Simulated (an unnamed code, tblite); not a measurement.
# The cluster TiS₂+: which spin state is lowest

Is the doublet the ground state of the cluster TiS₂+? Other spin states are computed and compared level by level.

The runs use the unnamed code, Gaussian basis; as each input shows.

Plan: quartet, relaxed (GFN1-xTB, GFN2-xTB, PBE0-D4/def2-TZVP, PBE-D4/def2-TZVP, r2SCAN-D4/def2-TZVP, HF/def2-TZVP, LDA/def2-TZVP, r2SCAN0-D4/def2-TZVP, CAM-B3LYP-D4/def2-TZVP, BLYP-D4/def2-TZVP, HF/6-31G, B3LYP-D4/6-31G, CCSD(T)/def2-TZVPP, MP2/def2-TZVP, RPA/def2-TZVP); the doublet's energies come from earlier runs.

**1. The relaxed structure**

The doublet was relaxed beforehand with PBE0-D4/def2-TZVP. At that level it is the lowest of the isomers that a small search found.

3 atoms, charge 1, spin multiplicity 2.

Atoms are counted from 1 here; the program's logs count them from 0.

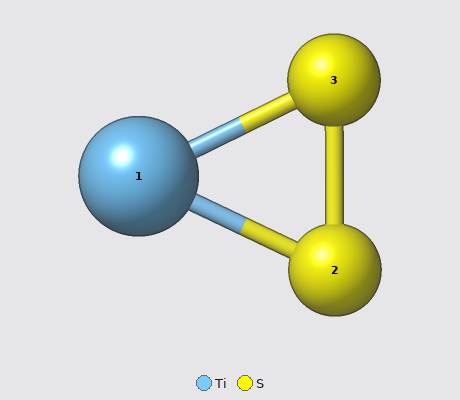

The structure; titanium blue, sulfur yellow; atoms are numbered from 1 in the order of the file.

No spin-orbit coupling is included. The ion is computed in the gas phase, without counter-ions or solvent.

**2. Relaxing the quartet**

Input file in.yaml:

```yaml
crystal:
  periodic: [false, false, false]
  atoms:
    - {symbol: Ti, position_ang: [-1.362150, 0.186089, -0.005083]}
    - {symbol: S, position_ang: [0.549175, -1.063969, -0.194583]}
    - {symbol: S, position_ang: [0.812985, 0.877880, 0.199666]}
basis:
  gaussian: {orbitals: def2-TZVP}
total_charge: 1
magnetization: {spin_polarized: true, initial_magnetization: 3}
hamiltonian: {xc: pbe0, dispersion: d4}
scf: {lower_state_search: "off"}
output: {orbitals: {seedname: orbitals}}
relax: {f_tol: 0.02, max_steps: 100}
```

On the command line:

```sh
$ dft run in.yaml --threads 4 --pin off --events-out ev --progress --plain --max-ram 3916MiB
```

Standard output:

```text
Functional definition: PBE0
  name "PBE0"
  cite "Adamo & Barone, J. Chem. Phys. 110, 6158 (1999) doi:10.1063/1.478522"
  cite "Perdew, Burke & Ernzerhof, Phys. Rev. Lett. 77, 3865 (1996) doi:10.1103/PhysRevLett.77.3865"
  parent pbe
  parameter a = 0.25
  parameter kappa = 0.804
  parameter beta = 0.06672455060314922
  exchange = (1 - a)*pbe_x(kappa = kappa, mu = beta*pi^2/3) + a*exact_x
  correlation = pbe_c(beta = beta)
these checks for a lower state are left out or cut short: stability, starts, cluster_reference, orbital_swaps, neighbouring_geometries, increment
1008 factors; their error is unknown
mean field evaluation 1: about -44760.6828 eV, gradient 3.4e1 eV
mean field evaluation 2: about -44757.8234 eV, gradient 4.4e1 eV
mean field evaluation 4: about -44765.8733 eV, gradient 2.1e0 eV
mean field evaluation 8: about -44766.1186 eV, gradient 4.9e-1 eV
mean field evaluation 16: about -44766.3535 eV, gradient 1.1e-1 eV
mean field evaluation 32: about -44766.3535 eV, gradient 6.7e-6 eV
mean field -44766.35350419 eV, -1645.1331475548 hartree, gradient 6.7e-6 eV, S^2 3.762450; 0 other end points of the search recorded, 0 dependent functions left out
the calculation of the forces begins
reference -44766.35353749 eV, -1645.1331487785 hartree; 28, 25 occupied and 91, 94 virtual orbitals, 1008 factors
relax step   1: F+E_penalty+E_count = -44766.43815644 eV  Δ(F+E_penalty+E_count) = +0.000e0 eV  max|allowed force component| = 1.947e0 eV/Å  Δτ_max = 0.0000 Å  (27 SCF iters, accepted)
these checks for a lower state are left out or cut short: stability, starts, cluster_reference, orbital_swaps, neighbouring_geometries, increment
1008 factors; their error is unknown
mean field -44766.45655070 eV, -1645.1369344441 hartree, gradient 2.3e-6 eV, S^2 3.764531; 0 other end points of the search recorded, 0 dependent functions left out
the calculation of the forces begins
reference -44766.45658446 eV, -1645.1369356848 hartree; 28, 25 occupied and 91, 94 virtual orbitals, 1008 factors
relax step   2: F+E_penalty+E_count = -44766.54102299 eV  Δ(F+E_penalty+E_count) = -1.029e-1 eV  max|allowed force component| = 2.712e-1 eV/Å  Δτ_max = 0.0626 Å  (28 SCF iters, accepted)
these checks for a lower state are left out or cut short: stability, starts, cluster_reference, orbital_swaps, neighbouring_geometries, increment
1008 factors; their error is unknown
mean field -44766.45940638 eV, -1645.1370393883 hartree, gradient 9.7e-7 eV, S^2 3.764919; 0 other end points of the search recorded, 0 dependent functions left out
the calculation of the forces begins
reference -44766.45944019 eV, -1645.1370406308 hartree; 28, 25 occupied and 91, 94 virtual orbitals, 1008 factors
relax step   3: F+E_penalty+E_count = -44766.54383428 eV  Δ(F+E_penalty+E_count) = -2.811e-3 eV  max|allowed force component| = 3.164e-2 eV/Å  Δτ_max = 0.0102 Å  (33 SCF iters, accepted)
these checks for a lower state are left out or cut short: stability, starts, cluster_reference, orbital_swaps, neighbouring_geometries, increment
1008 factors; their error is unknown
mean field -44766.45944110 eV, -1645.1370406643 hartree, gradient 1.3e-6 eV, S^2 3.764942; 0 other end points of the search recorded, 0 dependent functions left out
the calculation of the forces begins
reference -44766.45947491 eV, -1645.1370419069 hartree; 28, 25 occupied and 91, 94 virtual orbitals, 1008 factors
relax step   4: F+E_penalty+E_count = -44766.54386462 eV  Δ(F+E_penalty+E_count) = -3.034e-5 eV  max|allowed force component| = 2.470e-4 eV/Å  Δτ_max = 0.0008 Å  (20 SCF iters, accepted)
Total energy: -44766.54389843 eV, -1645.1401444141 hartree
Atom 0 at    -1.434987     0.196040    -0.005355 Å, force     0.000063    -0.000009     0.000000 eV/Å
Atom 1 at     0.587246    -1.056783    -0.191978 Å, force    -0.000064    -0.000238    -0.000049 eV/Å
Atom 2 at     0.847751     0.860743     0.197333 Å, force     0.000002     0.000247     0.000049 eV/Å
Dipole moment:    -1.475795     0.201613    -0.005507 e Å
Checks for a lower state left out: stability, starts, cluster_reference, orbital_swaps, neighbouring_geometries, increment
```

Run time: 5.5 s. Hardware: 4 threads of Intel Xeon Platinum 8375C at 2.90GHz, shared host.

Along the way:

| step | energy from step 1 (eV) | largest force component (eV/Å) |
| --- | --- | --- |
| 1 | 0.0000 | 1.9466 |
| 2 | -0.1029 | 0.2712 |
| 3 | -0.1057 | 0.0316 |
| 4 | -0.1057 | 0.0002 |

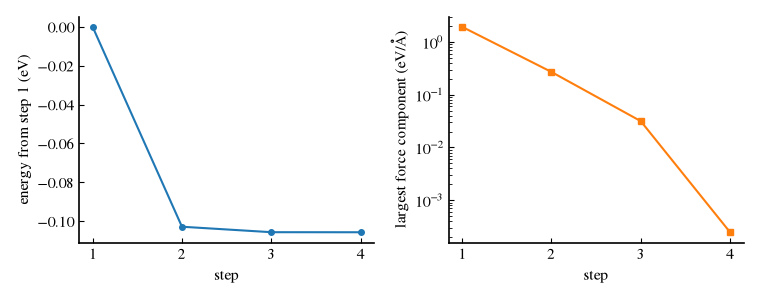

Energy and force, step by step.

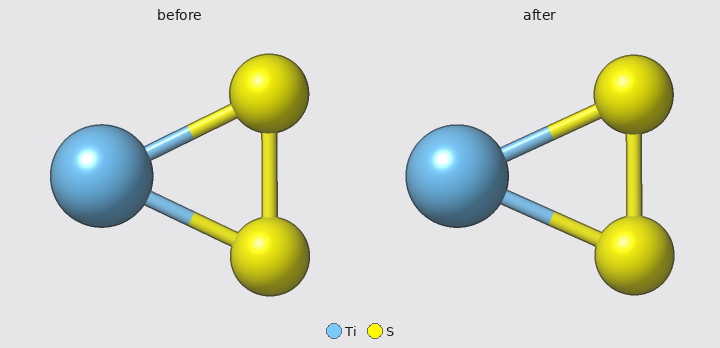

The geometry before (left) and after (right).

Distances of close pairs at the start and the end, largest changes first:

| bond | before (Å) | after (Å) | change (Å) |
| --- | --- | --- | --- |
| Ti1–S2 | 2.292 | 2.386 | +0.095 |
| Ti1–S3 | 2.292 | 2.386 | +0.095 |
| S2–S3 | 1.999 | 1.974 | -0.025 |

**3. Quartet, GFN1-xTB**

Tight binding, by tblite at 300 K electronic temperature and without a spin-polarisation term:

```python
tblite.interface.Calculator('GFN1-xTB', numbers, positions, charge=1, uhf=3).singlepoint()
```

Energy -218.9855 eV.

**4. Quartet, GFN2-xTB**

Tight binding, by tblite at 300 K electronic temperature and without a spin-polarisation term:

```python
tblite.interface.Calculator('GFN2-xTB', numbers, positions, charge=1, uhf=3).singlepoint()
```

Energy -203.5486 eV.

**5. Quartet, PBE0-D4/def2-TZVP**

start.molden holds the orbitals of an earlier run on this state, given as this run's starting guess.

Input file in.yaml:

```yaml
crystal:
  periodic: [false, false, false]
  atoms:
    - {symbol: Ti, position_ang: [-1.434987, 0.196040, -0.005355]}
    - {symbol: S, position_ang: [0.587246, -1.056783, -0.191978]}
    - {symbol: S, position_ang: [0.847751, 0.860743, 0.197333]}
basis:
  gaussian: {orbitals: def2-TZVP, initial_orbitals: start.molden}
total_charge: 1
magnetization: {spin_polarized: true, initial_magnetization: 3}
hamiltonian: {xc: pbe0, dispersion: d4}
output: {orbitals: {seedname: orbitals}}
```

The command is unchanged.

Standard output:

```text
Functional definition: PBE0
  name "PBE0"
  cite "Adamo & Barone, J. Chem. Phys. 110, 6158 (1999) doi:10.1063/1.478522"
  cite "Perdew, Burke & Ernzerhof, Phys. Rev. Lett. 77, 3865 (1996) doi:10.1103/PhysRevLett.77.3865"
  parent pbe
  parameter a = 0.25
  parameter kappa = 0.804
  parameter beta = 0.06672455060314922
  exchange = (1 - a)*pbe_x(kappa = kappa, mu = beta*pi^2/3) + a*exact_x
  correlation = pbe_c(beta = beta)
1008 factors; their error is unknown
mean field evaluation 1: about -44766.2847 eV, gradient 8.2e-2 eV
mean field evaluation 2: about -44766.4594 eV, gradient 2.1e-5 eV
mean field evaluation 4: about -44766.4594 eV, gradient 9.8e-6 eV
mean field evaluation 8: about -44765.5216 eV, gradient 9.5e0 eV
mean field evaluation 16: about -44766.2836 eV, gradient 9.1e-2 eV
mean field evaluation 32: about -44766.4594 eV, gradient 4.3e-5 eV
mean field -44766.45944110 eV, -1645.1370406643 hartree, gradient 9.8e-6 eV, S^2 3.764942; 4 other end points of the search recorded, 0 dependent functions left out
reference -44766.45947491 eV, -1645.1370419068 hartree; 28, 25 occupied and 91, 94 virtual orbitals, 1008 factors
Total energy: -44766.54389843 eV, -1645.1401444141 hartree
```

Run time: 6.5 s. Hardware: 4 threads of Intel Xeon Platinum 8375C at 2.90GHz, shared host.

Report: HOMO -11.47 eV, LUMO -8.67 eV (over both spins); ⟨S²⟩ 3.765 (pure: 3.75).

**6. Quartet, PBE-D4/def2-TZVP**

in.yaml, as its differences from that of step 5:

```diff
@@ -10,3 +10,4 @@
 magnetization: {spin_polarized: true, initial_magnetization: 3}
-hamiltonian: {xc: pbe0, dispersion: d4}
+hamiltonian: {xc: pbe, dispersion: d4}
+scf: {omitted_lower_state_checks: [starts]}
 output: {orbitals: {seedname: orbitals}}
```

The command is unchanged.

Standard output:

```text
Functional definition: PBE
  name "PBE"
  cite "Perdew, Burke & Ernzerhof, Phys. Rev. Lett. 77, 3865 (1996) doi:10.1103/PhysRevLett.77.3865"
  parent pbe
  parameter kappa = 0.804
  parameter beta = 0.06672455060314922
  exchange = pbe_x(kappa = kappa, mu = beta*pi^2/3)
  correlation = pbe_c(beta = beta)
these checks for a lower state are left out or cut short: starts
935 factors; their error is unknown
mean field evaluation 1: about -44763.9478 eV, gradient 8.3e0 eV
mean field evaluation 2: about -44764.0989 eV, gradient 3.4e-1 eV
mean field evaluation 4: about -44764.0922 eV, gradient 5.1e-2 eV
mean field evaluation 8: about -44764.0922 eV, gradient 1.1e-5 eV
mean field evaluation 16: about -44764.1695 eV, gradient 4.2e-2 eV
mean field -44764.17002052 eV, -1645.0529060099 hartree, gradient 2.2e-6 eV, S^2 3.758857; 1 other end points of the search recorded, 0 dependent functions left out
reference -44764.17006681 eV, -1645.0529077110 hartree; 28, 25 occupied and 91, 94 virtual orbitals, 935 factors
Total energy: -44764.27112475 eV, -1645.0566215217 hartree
Checks for a lower state left out: starts
```

It took 4.3 s on 4 threads of Intel Xeon Platinum 8375C at 2.90GHz, shared host.

HOMO -9.65 eV, LUMO -10.02 eV (over both spins; with the spin held, an empty level of the minority spin lies below the top filled one); ⟨S²⟩ 3.759 (pure: 3.75); the next solution that the search met lies 0.078 eV higher.

**7. Quartet, r2SCAN-D4/def2-TZVP**

in.yaml, as its differences from that of step 6:

```diff
@@ -10,3 +10,3 @@
 magnetization: {spin_polarized: true, initial_magnetization: 3}
-hamiltonian: {xc: pbe, dispersion: d4}
+hamiltonian: {xc: r2scan, dispersion: d4}
 scf: {omitted_lower_state_checks: [starts]}
```

The command is unchanged.

Standard output:

```text
Functional definition: r2SCAN
  name "r2SCAN"
  cite "Furness, Kaplan, Ning, Perdew & Sun, J. Phys. Chem. Lett. 11, 8208 (2020) doi:10.1021/acs.jpclett.0c02405"
  cite "Furness, Kaplan, Ning, Perdew & Sun, J. Phys. Chem. Lett. 11, 9248 (2020) doi:10.1021/acs.jpclett.0c03077"
  parent r2scan
  parameter k0 = 0.174
  parameter k1 = 0.065
  parameter a1 = 4.9479
  exchange = r2scan_x(k0 = k0, k1 = k1, a1 = a1)
  correlation = r2scan_c
these checks for a lower state are left out or cut short: starts
935 factors; their error is unknown
mean field evaluation 1: about -44777.0892 eV, gradient 5.8e0 eV
mean field evaluation 2: about -44777.1424 eV, gradient 1.3e-1 eV
mean field evaluation 4: about -44777.1298 eV, gradient 6.8e-3 eV
mean field evaluation 8: about -44777.1344 eV, gradient 3.8e-1 eV
mean field evaluation 16: about -44777.1578 eV, gradient 6.5e-2 eV
mean field evaluation 32: about -44777.1688 eV, gradient 2.7e-5 eV
mean field -44777.16878338 eV, -1645.5306017342 hartree, gradient 5.0e-6 eV, S^2 3.763602; 1 other end points of the search recorded, 0 dependent functions left out
reference -44777.16880100 eV, -1645.5306023815 hartree; 28, 25 occupied and 91, 94 virtual orbitals, 935 factors
Total energy: -44777.18719956 eV, -1645.5312785161 hartree
Checks for a lower state left out: starts
```

Run time: 13 s. Hardware: 4 threads of Intel Xeon Platinum 8375C at 2.90GHz, shared host.

Report: HOMO -10.11 eV, LUMO -9.70 eV (over both spins); ⟨S²⟩ 3.764 (pure: 3.75); the next solution that the search met lies 0.039 eV higher.

**8. Quartet, HF/def2-TZVP**

in.yaml, as its differences from that of step 7:

```diff
@@ -10,3 +10,3 @@
 magnetization: {spin_polarized: true, initial_magnetization: 3}
-hamiltonian: {xc: r2scan, dispersion: d4}
+hamiltonian: {xc: hf}
 scf: {omitted_lower_state_checks: [starts]}
```

Same command.

Standard output:

```text
Functional definition: HF
  name "HF"
  cite "Fock, Z. Phys. 61, 126 (1930) doi:10.1007/BF01340294"
  parent pbe
  exchange = exact_x
  correlation = 0
these checks for a lower state are left out or cut short: starts
837 factors; integrals over basis functions are off by at most 9.1e-4 eV
mean field evaluation 1: about -44716.1559 eV, gradient 2.4e1 eV
mean field evaluation 2: about -44717.1729 eV, gradient 1.5e0 eV
mean field evaluation 4: about -44717.2457 eV, gradient 2.2e-1 eV
mean field evaluation 8: about -44717.2462 eV, gradient 5.2e-5 eV
mean field -44717.24619921 eV, -1643.3284873829 hartree, gradient 2.4e-6 eV, S^2 3.786109; 0 other end points of the search recorded, 0 dependent functions left out
reference -44717.24619921 eV, -1643.3284873829 hartree; 28, 25 occupied and 91, 94 virtual orbitals, 837 factors
Total energy: -44717.24619921 eV, -1643.3284873829 hartree
Checks for a lower state left out: starts
```

It took 1.9 s on 4 threads of Intel Xeon Platinum 8375C at 2.90GHz, shared host.

Report: HOMO -14.19 eV, LUMO -5.36 eV (over both spins); ⟨S²⟩ 3.786 (pure: 3.75).

**9. Quartet, LDA/def2-TZVP**

in.yaml, as its differences from that of step 8:

```diff
@@ -10,3 +10,3 @@
 magnetization: {spin_polarized: true, initial_magnetization: 3}
-hamiltonian: {xc: hf}
+hamiltonian: {xc: lda}
 scf: {omitted_lower_state_checks: [starts]}
```

Same command.

Standard output:

```text
Functional definition: SPW92
  name "SPW92"
  cite "Dirac, Proc. Camb. Phil. Soc. 26, 376 (1930) doi:10.1017/S0305004100016108"
  cite "Slater, Phys. Rev. 81, 385 (1951) doi:10.1103/PhysRev.81.385"
  cite "Perdew & Wang, Phys. Rev. B 45, 13244 (1992) doi:10.1103/PhysRevB.45.13244"
  exchange = slater_x
  correlation = pw_c
these checks for a lower state are left out or cut short: starts
935 factors; their error is unknown
mean field evaluation 1: about -44648.8564 eV, gradient 1.7e1 eV
mean field evaluation 2: about -44649.2075 eV, gradient 7.0e-1 eV
mean field evaluation 4: about -44649.2133 eV, gradient 7.2e-2 eV
mean field evaluation 8: about -44649.2135 eV, gradient 2.0e-5 eV
mean field evaluation 16: about -44649.3440 eV, gradient 6.0e-2 eV
mean field -44649.34387099 eV, -1640.8331228467 hartree, gradient 2.8e-6 eV, S^2 3.759437; 1 other end points of the search recorded, 0 dependent functions left out
reference -44649.34391050 eV, -1640.8331242985 hartree; 28, 25 occupied and 91, 94 virtual orbitals, 935 factors
Total energy: -44649.34391050 eV, -1640.8331242985 hartree
Checks for a lower state left out: starts
```

Wall time 2.7 s (4 threads of Intel Xeon Platinum 8375C at 2.90GHz, shared host).

From the report: HOMO -9.65 eV, LUMO -10.39 eV (over both spins; with the spin held, an empty level of the minority spin lies below the top filled one); ⟨S²⟩ 3.759 (pure: 3.75); the next solution that the search met lies 0.130 eV higher.

**10. Quartet, r2SCAN0-D4/def2-TZVP**

in.yaml, as its differences from that of step 9:

```diff
@@ -10,3 +10,3 @@
 magnetization: {spin_polarized: true, initial_magnetization: 3}
-hamiltonian: {xc: lda}
+hamiltonian: {xc: {name: r2SCAN0}, dispersion: d4}
 scf: {omitted_lower_state_checks: [starts]}
```

Launched as before.

Standard output:

```text
Functional definition: r2SCAN0
  name "r2SCAN0"
  cite "Bursch, Neugebauer, Ehlert & Grimme, J. Chem. Phys. 156, 134105 (2022) doi:10.1063/5.0086040"
  cite "Furness, Kaplan, Ning, Perdew & Sun, J. Phys. Chem. Lett. 11, 8208 (2020) doi:10.1021/acs.jpclett.0c02405"
  cite "Furness, Kaplan, Ning, Perdew & Sun, J. Phys. Chem. Lett. 11, 9248 (2020) doi:10.1021/acs.jpclett.0c03077"
  parent r2scan
  parameter a = 0.25
  parameter k0 = 0.174
  parameter k1 = 0.065
  parameter a1 = 4.9479
  exchange = (1 - a)*r2scan_x(k0 = k0, k1 = k1, a1 = a1) + a*exact_x
  correlation = r2scan_c
these checks for a lower state are left out or cut short: starts
1008 factors; their error is unknown
mean field evaluation 1: about -44776.1295 eV, gradient 5.6e0 eV
mean field evaluation 2: about -44776.1695 eV, gradient 7.0e-2 eV
mean field evaluation 4: about -44776.3424 eV, gradient 1.4e-3 eV
mean field evaluation 8: about -44776.3424 eV, gradient 1.3e-5 eV
mean field -44776.34239368 eV, -1645.5002324729 hartree, gradient 2.2e-6 eV, S^2 3.770683; 0 other end points of the search recorded, 0 dependent functions left out
reference -44776.34240688 eV, -1645.5002329579 hartree; 28, 25 occupied and 91, 94 virtual orbitals, 1008 factors
Total energy: -44776.36644182 eV, -1645.5011162255 hartree
Checks for a lower state left out: starts
```

It took 9 s on 4 threads of Intel Xeon Platinum 8375C at 2.90GHz, shared host.

From the report: HOMO -11.88 eV, LUMO -8.47 eV (over both spins); ⟨S²⟩ 3.771 (pure: 3.75).

**11. Quartet, CAM-B3LYP-D4/def2-TZVP**

in.yaml, as its differences from that of step 10:

```diff
@@ -10,3 +10,3 @@
 magnetization: {spin_polarized: true, initial_magnetization: 3}
-hamiltonian: {xc: {name: r2SCAN0}, dispersion: d4}
+hamiltonian: {xc: {name: CAM-B3LYP}, dispersion: d4}
 scf: {omitted_lower_state_checks: [starts]}
```

Same command.

Standard output:

```text
Functional definition: CAM-B3LYP
  name "CAM-B3LYP"
  cite "Yanai, Tew & Handy, Chem. Phys. Lett. 393, 51 (2004) doi:10.1016/j.cplett.2004.06.011"
  cite "Iikura, Tsuneda, Yanai & Hirao, J. Chem. Phys. 115, 3540 (2001) doi:10.1063/1.1383587"
  cite "Becke, Phys. Rev. A 38, 3098 (1988) doi:10.1103/PhysRevA.38.3098"
  cite "Lee, Yang & Parr, Phys. Rev. B 37, 785 (1988) doi:10.1103/PhysRevB.37.785"
  cite "Vosko, Wilk & Nusair, Can. J. Phys. 58, 1200 (1980) doi:10.1139/p80-159"
  parameter alpha = 0.19
  parameter beta = 0.46
  parameter omega = 0.33/bohr
  parameter ac = 0.81
  # Exact exchange under (alpha + beta erf(omega r))/r, Becke's under what is left of 1/r.
  exchange = (1 - alpha - beta)*b88_x + beta*b88_x_sr(omega) + alpha*exact_x + beta*exact_x_lr(omega)
  correlation = (1 - ac)*vwn5_c + ac*lyp_c
these checks for a lower state are left out or cut short: starts
1005 factors; their error is unknown
195 factors; integrals over basis functions are off by at most 2.7e-5 eV
mean field evaluation 1: about -44780.3893 eV, gradient 4.8e0 eV
mean field evaluation 2: about -44780.4471 eV, gradient 7.4e-2 eV
mean field evaluation 4: about -44780.5788 eV, gradient 4.3e-4 eV
mean field evaluation 8: about -44780.5796 eV, gradient 3.2e-1 eV
mean field evaluation 16: about -44780.5841 eV, gradient 1.4e-2 eV
mean field evaluation 32: about -44780.5847 eV, gradient 8.8e-6 eV
mean field -44780.58471312 eV, -1645.6561348366 hartree, gradient 8.8e-6 eV, S^2 3.762364; 1 other end points of the search recorded, 0 dependent functions left out
reference -44780.58482158 eV, -1645.6561388226 hartree; 28, 25 occupied and 91, 94 virtual orbitals, 1005 factors
Total energy: -44780.67351427 eV, -1645.6593982187 hartree
Checks for a lower state left out: starts
```

Wall time 13 s (4 threads of Intel Xeon Platinum 8375C at 2.90GHz, shared host).

Report: HOMO -13.03 eV, LUMO -7.61 eV (over both spins); ⟨S²⟩ 3.762 (pure: 3.75); the next solution that the search met lies 0.006 eV higher.

**12. Quartet, BLYP-D4/def2-TZVP**

in.yaml, as its differences from that of step 11:

```diff
@@ -10,3 +10,3 @@
 magnetization: {spin_polarized: true, initial_magnetization: 3}
-hamiltonian: {xc: {name: CAM-B3LYP}, dispersion: d4}
+hamiltonian: {xc: {name: BLYP}, dispersion: d4}
 scf: {omitted_lower_state_checks: [starts]}
```

Same command.

Standard output:

```text
Functional definition: BLYP
  name "BLYP"
  cite "Becke, Phys. Rev. A 38, 3098 (1988) doi:10.1103/PhysRevA.38.3098"
  cite "Lee, Yang & Parr, Phys. Rev. B 37, 785 (1988) doi:10.1103/PhysRevB.37.785"
  parameter beta = 0.0042
  parameter a = 0.04918
  parameter b = 0.132
  parameter c = 0.2533
  parameter d = 0.349
  exchange = b88_x(beta = beta)
  correlation = lyp_c(a = a, b = b, c = c, d = d)
these checks for a lower state are left out or cut short: starts
935 factors; their error is unknown
mean field evaluation 1: about -44779.9219 eV, gradient 1.0e1 eV
mean field evaluation 2: about -44780.1506 eV, gradient 3.5e-1 eV
mean field evaluation 4: about -44780.1470 eV, gradient 5.6e-2 eV
mean field evaluation 8: about -44780.1470 eV, gradient 1.8e-5 eV
mean field evaluation 16: about -44780.2417 eV, gradient 5.1e-2 eV
mean field -44780.24182826 eV, -1645.6435340504 hartree, gradient 1.9e-6 eV, S^2 3.756717; 1 other end points of the search recorded, 0 dependent functions left out
reference -44780.24212472 eV, -1645.6435449451 hartree; 28, 25 occupied and 91, 94 virtual orbitals, 935 factors
Total energy: -44780.45985177 eV, -1645.6515462667 hartree
Checks for a lower state left out: starts
```

It took 4.2 s on 4 threads of Intel Xeon Platinum 8375C at 2.90GHz, shared host.

From the report: HOMO -9.51 eV, LUMO -9.88 eV (over both spins; with the spin held, an empty level of the minority spin lies below the top filled one); ⟨S²⟩ 3.757 (pure: 3.75); the next solution that the search met lies 0.095 eV higher.

(Continued in part 2 of 2.)
